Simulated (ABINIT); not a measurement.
# The band structure of BaAlSiH

BaAlSiH (space group P3m1, No. 156), a = 4.334 Å and c = 5.263 Å. These bands were computed with LDA in ABINIT (a plane-wave cutoff of 844 eV). Dots are the computed points. Zero is the top of the valence band.

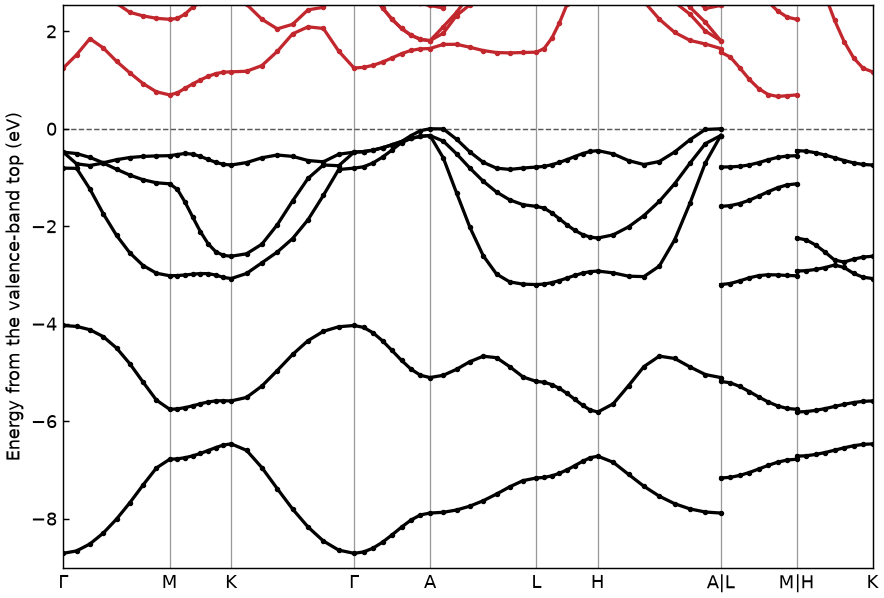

On the lines shown, the highest filled state is at A, the lowest empty one between M and L (about 25 % of the way from M). That makes an indirect gap of 0.66 eV. Vertical transitions start at 1.24 eV, between M and L (about 12 % of the way from M). The top valence bands (3 of them) reach down to −3.2 eV. A gap of 0.8 eV parts them from the next set. Gaps from LDA tend to fall short of measured ones, often by a third or more. The run leaves out spin–orbit coupling, which splits some of these bands by up to a few tenths of an eV. The structure is taken as given: this run doesn't tell whether it is the form that the compound takes at room conditions.

| point | highest filled (eV) | lowest empty (eV) | difference (eV) |
| --- | --- | --- | --- |
| Γ | −0.48 | 1.25 | 1.73 |
| M | −0.55 | 0.69 | 1.25 |
| K | −0.74 | 1.17 | 1.91 |
| A | 0.00 | 1.65 | 1.65 |
| L | −0.79 | 1.57 | 2.36 |
| H | −0.45 | 2.89 | 3.33 |

Some of these levels lie outside the frame of the plot.

Wall times in the study that this comes from, which may hold more runs than are used here (ABINIT, LDA, BaAlSiH, 4 atoms, cutoff 31 Ha), all on 8 MPI ranks of Arm Neoverse V1, shared host:

| run | k-mesh | wall time |
| --- | --- | --- |
| SCF | 6×6×4 | 13 s |
| bands | – | 21 s |

Each time is that of one step. Some steps read the files of earlier runs, which need not all be listed here.
